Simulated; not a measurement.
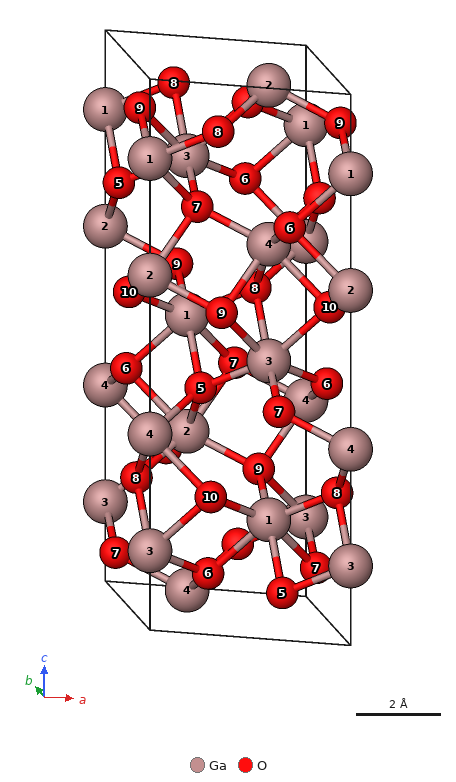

*The input geometry (ball-and-stick view of the cell 3 times as large as that of the calculation, set on its symmetry axes, seen slightly off an axis; atoms are numbered from 1 in the order of the input). An atom can appear more than once, as a periodic image.*

Near neighbours in the periodic cell (some may lie outside the picture): Ga has 6 O at 1.95 to 2.10 Å; O has 4 Ga at 1.95 to 2.10 Å.

# Run report: Ga2O3, single-point calculation

The run: single-point calculation of Ga2O3 (R-3c, 10 atoms in the cell). Method and program: DFT PBE, scalar-relativistic, plane waves, PAW, no spin polarisation.

The structure derives from a Materials Project entry. It belongs to a series of runs on one base structure; here: band edges sought over the zone. Figures and captions count atoms from 1; the log counts them from 0 in places.

The input:
```yaml
crystal:
  lattice:
    - [2.5288071889, 1.4600075112, 4.5408731719]
    - [-2.5288071889, 1.4600075112, 4.5408731719]
    - [0.0, -2.9200150225, 4.5408731719]
  atoms:
    - { symbol: Ga, position: [0.8558438243, 0.8558438243, 0.8558438243] }
    - { symbol: Ga, position: [0.6441561757, 0.6441561757, 0.6441561757] }
    - { symbol: Ga, position: [0.1441561757, 0.1441561757, 0.1441561757] }
    - { symbol: Ga, position: [0.3558438243, 0.3558438243, 0.3558438243] }
    - { symbol: O, position: [0.75, 0.4468728988, 0.0531271012] }
    - { symbol: O, position: [0.4468728988, 0.0531271012, 0.75] }
    - { symbol: O, position: [0.0531271012, 0.75, 0.4468728988] }
    - { symbol: O, position: [0.25, 0.5531271012, 0.9468728988] }
    - { symbol: O, position: [0.9468728988, 0.25, 0.5531271012] }
    - { symbol: O, position: [0.5531271012, 0.9468728988, 0.25] }
basis:
  ecutwfc: 420
  xc_grid: 2
kpoints:
  mp_grid: { grid: [6, 6, 6] }
  band_path: { path: [VBM, CBM], npoints: 2 }
hamiltonian:
  xc: pbe
scf:
  occupations: { method: gaussian, width: 0.01 }
output:
  forces: true
  stress: true
  eigenvalues: true
```

Launched with:
```bash
dft run input.yaml --threads 4 --pin off --max-ram 10240MiB --backend cpu --events-out ev --progress --plain --runs-dir out
```

Output:
```
Engine: dft, x86_64-unknown-linux-gnu
Pseudopotentials: kind: paw
Pseudopotential: Ga, paw, valence charge 13, recommended cutoff 420 eV (normal), Ga.paw
Pseudopotential: O, paw, valence charge 6, recommended cutoff 420 eV (normal), O.paw
Functional definition: PBE
  parameter kappa = 0.804
  parameter beta = 0.06672455060314922
  exchange = pbe_x(kappa = kappa, mu = beta*pi^2/3)
  correlation = pbe_c(beta = beta)
Crystal: 10 atoms, lattice volume = 100.592 Å³
Basis set: ecut = 420 eV, 1929 PW (Γ), exchange–correlation on 80×80×80 points (8 copies of the dense FFT grid, shifted against one another)
Bands: 54, of which v1, the nominal top of the filled ones, is band 44 counted from 1 (43 counted from 0)
Symmetry: 12 space group operations
Space group: R-3c (ITA 167), of the structure as read, at distance tolerance 4.7e-5 Å
k-points: 32 of 216
Non-local potential: Ga, projectors of the file, l = 0: 2, l = 1: 2, l = 2: 3, l = 3: 1
Non-local potential: O, projectors of the file, l = 0: 2, l = 1: 2, l = 2: 1
PAW form: soft (Blöchl's): semilocal exchange-correlation on the pseudo side does not see the compensation charge
PAW one-centre angular grid: Ga, 590 points (default); XC on 64 Gauss nodes
PAW one-centre angular grid: O, 110 points (default); XC on 64 Gauss nodes
Initial density: superposition of atomic densities (neutral atoms: chi_scale 0, normalization atom), corrected by the library's trained network
Initial wavefunctions: pseudopotential atomic-orbital guess
Functional: x = pbe(κ = 0.804, μ = 0.2195149727645171), c = pbe(β = 0.06672455060314922)
SCF iter   1: F=—  HF=-18539.813441 eV  |F-HF|=—  |Δ(HF+E_count)|=         —  Δρ=1.06e-3  dr2=2.80e-4  ethr=1.77e-3  ⟨swp⟩=6.2  Hψ=6242  notcnv=0  defer=5
preconditioner: auto → Resta (q_TF=auto, 2.668 Å⁻¹)  ε∞=4.8  [insulator: Δε(μ)=2.397 eV  Ē_g=17.812 eV  σ=0.010 eV  W_gap=1.00  n_scr=26 (ndim 8)  ℏωp=34.7 eV  f_vac=0.017  D(μ)=0.00/eV (n_scr^D=0)  ε∞_Penn≈4.8]
SCF iter   2: F=—  HF=-18539.813749 eV  |F-HF|=—  |Δ(HF+E_count)|=   3.07e-4  Δρ=5.81e-4  dr2=7.62e-5  ethr=3.18e-7  ⟨swp⟩=2.8  Hψ=3954  notcnv=0  defer=139
SCF iter   3: F=—  HF=-18539.814182 eV  |F-HF|=—  |Δ(HF+E_count)|=   4.33e-4  Δρ=1.79e-4  dr2=1.49e-5  ethr=8.66e-8  ⟨swp⟩=2.0  Hψ=3137  notcnv=0  defer=139
SCF iter   4: F=—  HF=-18539.814190 eV  |F-HF|=—  |Δ(HF+E_count)|=   8.18e-6  Δρ=4.60e-5  dr2=1.04e-6  ethr=1.70e-8  ⟨swp⟩=2.0  Hψ=2801  notcnv=0  defer=139
SCF iter   5: F=—  HF=-18539.814193 eV  |F-HF|=—  |Δ(HF+E_count)|=   2.83e-6  Δρ=1.32e-5  dr2=1.17e-7  ethr=1.18e-9  ⟨swp⟩=2.0  Hψ=2990  notcnv=0  defer=139
SCF iter   6: F=-18539.814193 eV  HF=-18539.814193 eV  |F-HF|=1.68e-9  |Δ(HF+E_count)|=   3.44e-7  Δρ=5.79e-6  dr2=2.70e-8  ethr=1.14e-10  ⟨swp⟩=9.2  Hψ=7473  notcnv=0
SCF 1 converged in 6 iterations: F = -18539.814193 eV  dr2 = 2.70e-8
  greatest PAW one-centre occupation: 0.998 electrons in one spin orbital (limit 2), on the Ga atom at site 3 (counted from 0), in its partial waves of l = 2
```

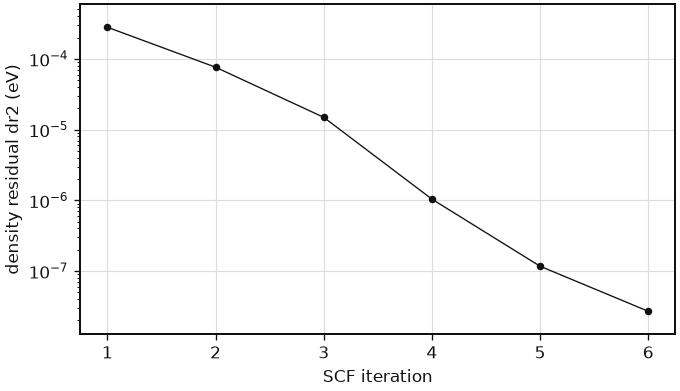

*Convergence of the self-consistent field: density residual dr2 against the SCF iteration.*

The residual falls at every step.

```
NSCF: frozen V_eff on 32 k-points
NSCF: frozen V_eff on 32 k-points
NSCF: frozen V_eff on 32 k-points
NSCF: frozen V_eff on 18 k-points
NSCF: frozen V_eff on 10 k-points
NSCF: frozen V_eff on 10 k-points
NSCF: frozen V_eff on 10 k-points
NSCF: frozen V_eff on 10 k-points
NSCF: frozen V_eff on 3 k-points
NSCF: frozen V_eff on 3 k-points
SCF converged after 6 iterations
Free energy (F): -18539.814193 eV
Harris-Foulkes:  -18539.814193 eV  (|F-HF|=1.68e-9)
Internal energy: -18539.814193 eV  (E = F + TS)
E sigma→0 (E₀):  -18539.814193 eV
Fermi energy:    9.797605 eV
--- Per-component energies (eV) ---
  E_band       = -38.831397
  E_kinetic    = 1517.076440
  E_local      = -8663.602701  (includes V_loc(G=0)·N_el)
  E_nonlocal   = 2022.690514
  E_hartree    = 3902.263085
  E_xc         = -711.187852
  E_vxc        = -788.851108  (∫ρ·V_xc dr)
  E_paw        = -8946.013986  (= ΣΔE_a)
  E_vpaw       = -1930.672889  (= ΣTr[D̂ρ^β])
  E_aug_tail   = 0.014256  (compensation charges beyond the density's cutoff)
  E_ewald      = -7661.053949
  E_smearing   = -0.000000  (= −TS)
  E_closure    = 0.000000  (closes the sum)
  Σ components = -18539.814193   (vs F -18539.814193, Δ=0.00e0)
--- Forces (eV/Å), atoms counted from 1 ---
  atom   1  Ga    -0.00000000     0.00000000    -0.00000336
  atom   2  Ga    -0.00000000    -0.00000000     0.00000336
  atom   3  Ga     0.00000000    -0.00000000     0.00000336
  atom   4  Ga     0.00000000     0.00000000    -0.00000336
  atom   5  O      0.00007262    -0.00012578    -0.00000000
  atom   6  O     -0.00014524     0.00000000    -0.00000000
  atom   7  O      0.00007262     0.00012578     0.00000000
  atom   8  O     -0.00007262     0.00012578     0.00000000
  atom   9  O     -0.00007262    -0.00012578    -0.00000000
  atom  10  O      0.00014524     0.00000000    -0.00000000
  max |Σ_I F_I| component: 8.10e-18 eV/Å
--- Stress (GPa, compression-positive) ---
        0.018489      -0.000000       0.000000
        0.000000       0.018489      -0.000000
        0.000000      -0.000000       0.019931
  P = ⅓ Tr σ = 0.0190 GPa (0.190 kbar)
--- Band table (eV; the first three rows and the last of 32) ---
  k-point 0: bands = ["-10.0741", "-8.2344", "-8.2344", "-8.1990", "-8.1839", "-8.1839", "-4.1440", "-4.1440", "-4.0646", "-4.0646", "-4.0035", "-3.9686", "-3.9305", "-3.9305", "-3.9006", "-3.9006", "-3.8575", "-3.8575", "-3.7887", "-3.7884", "-3.7884", "-3.7873", "-3.5602", "-3.5602", "-3.0045", "-3.0045", "1.5903", "2.2725", "3.5558", "3.5558", "4.5437", "4.7402", "5.1726", "5.1726", "5.4743", "7.6021", "7.6021", "8.0846", "8.0846", "8.2795", "8.2795", "8.2870", "8.3646", "8.3646", "10.9983", "14.9155", "15.1678", "17.1136", "18.4530", "18.4600", "18.4600", "19.3052", "19.5014", "19.5014"]
  k-point 1: bands = ["-9.9566", "-8.3474", "-8.2448", "-8.2390", "-8.1954", "-8.1713", "-4.1291", "-4.1287", "-4.0607", "-4.0573", "-4.0033", "-3.9716", "-3.9253", "-3.9249", "-3.9097", "-3.9040", "-3.8675", "-3.8608", "-3.8028", "-3.7919", "-3.7866", "-3.7319", "-3.5921", "-3.5568", "-3.1067", "-3.0380", "1.7471", "2.2376", "3.1584", "4.0338", "4.2243", "4.9904", "5.3511", "5.7680", "6.0442", "6.8533", "7.4977", "7.6223", "7.8449", "8.0619", "8.0764", "8.1580", "8.4242", "8.5257", "11.8691", "14.8218", "15.4770", "16.7647", "17.5425", "18.2746", "19.1289", "19.2216", "19.9480", "20.0984"]
  k-point 2: bands = ["-9.6284", "-8.6923", "-8.2744", "-8.2618", "-8.2053", "-8.1854", "-4.1049", "-4.0869", "-4.0468", "-4.0389", "-4.0007", "-3.9789", "-3.9415", "-3.9356", "-3.9108", "-3.9069", "-3.8748", "-3.8594", "-3.8245", "-3.7933", "-3.7839", "-3.6861", "-3.5817", "-3.5330", "-3.2966", "-3.1559", "2.0615", "2.5370", "2.6382", "4.0994", "4.7724", "5.4044", "5.4539", "6.1481", "6.5385", "6.6864", "6.9591", "7.0443", "7.6256", "7.6483", "7.9052", "7.9815", "8.4138", "8.5392", "13.3407", "14.7117", "15.3580", "15.9646", "17.5678", "17.9226", "19.0797", "19.7144", "19.9381", "20.2053"]
  k-point 31: bands = ["-9.2474", "-9.2474", "-8.2115", "-8.2115", "-8.2115", "-8.2115", "-4.0702", "-4.0702", "-4.0702", "-4.0702", "-4.0541", "-4.0541", "-3.9419", "-3.9419", "-3.9419", "-3.9419", "-3.8017", "-3.8017", "-3.8017", "-3.8017", "-3.7343", "-3.7343", "-3.3603", "-3.3603", "-3.3603", "-3.3603", "2.5710", "2.5710", "4.2922", "4.2922", "4.8370", "4.8370", "4.8370", "4.8370", "6.2189", "6.2189", "7.1827", "7.1827", "7.1827", "7.1827", "8.3049", "8.3049", "8.3049", "8.3049", "14.0804", "14.0804", "16.0875", "16.0875", "17.7968", "17.7968", "19.8402", "19.8402", "19.8402", "19.8402"]
```

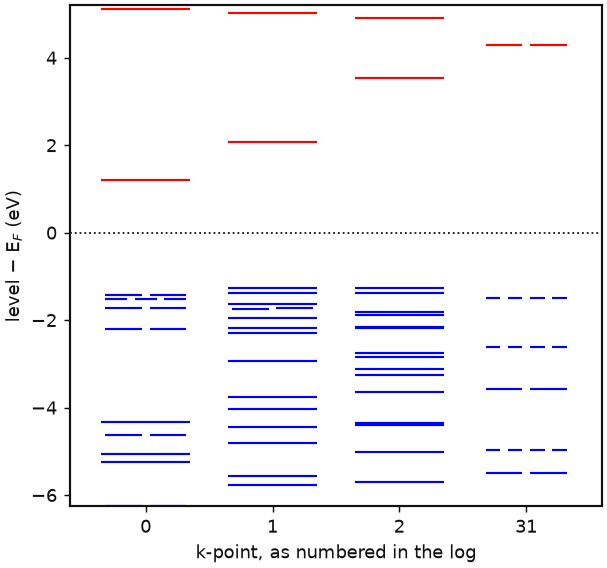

*Kohn–Sham levels near the Fermi level (dotted) at the few k-points that the log prints; levels within 0.02 eV of each other stand side by side.*

Among these points the highest filled and lowest empty levels are 2.46 eV apart; the gap on the full mesh, 2.40 eV, has an edge at a point that isn't printed.

Key numbers:

```tsv
quantity	value
outcome	converged
space group (tolerance 0.01 Å)	R-3c (167)
electrons treated	88
free energy	−18539.8142 eV
Fermi energy	9.798 eV
gap on the k-point mesh	2.40 eV
gap on the band path	2.40 eV
pressure	0.02 GPa
largest force (length of the vector)	under 0.001 eV/Å
hardware	4 threads of Intel Xeon @ 3.00GHz (Skylake/Cascade Lake), 32 GiB of memory available, shared host
wall time	6.4 s (CPU time 24 s)
peak memory	0.55 GiB
```
